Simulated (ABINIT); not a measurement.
# Structure of RuSi

RuSi (space group Pm3̄m, No. 221); a = 2.908 Å. This is the relaxed structure, by PBE with D3(BJ) dispersion in ABINIT.

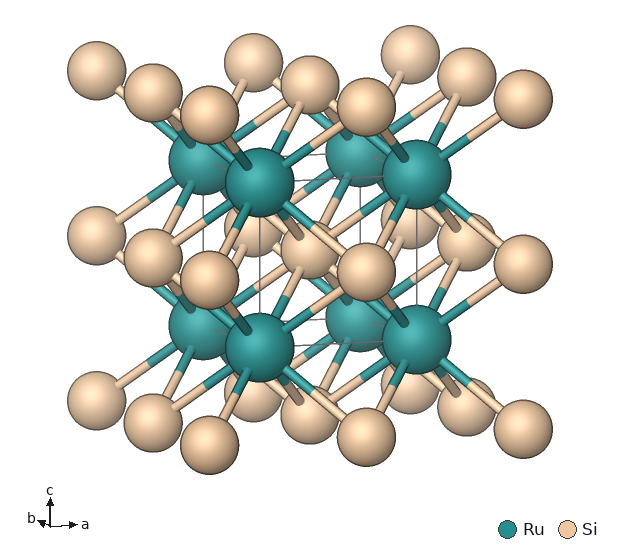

Atoms beyond the cell are drawn where they complete the neighbours of those inside.

**How many Si atoms surround each Ru, and how are they arranged?** Eight Si, at the corners of a regular cube, 2.52 Å away.

**And seen from Si: to which atoms is it bound?** To eight Ru.

**Which formula do these two numbers give?** Each Ru has 8 bonds to Si and each Si has 8 to Ru, so there is 8/8 = 1 Si for each Ru: RuSi.

Whether RuSi takes this structure at room conditions isn't tested here.

Run time: 20 s on 4 MPI ranks of AMD EPYC 9R45 (Zen 5), shared host (ABINIT, relax cell and atoms, PBE+D3(BJ), SiRu, 2 atoms, k-mesh 10×10×10, cutoff 544.2 eV).
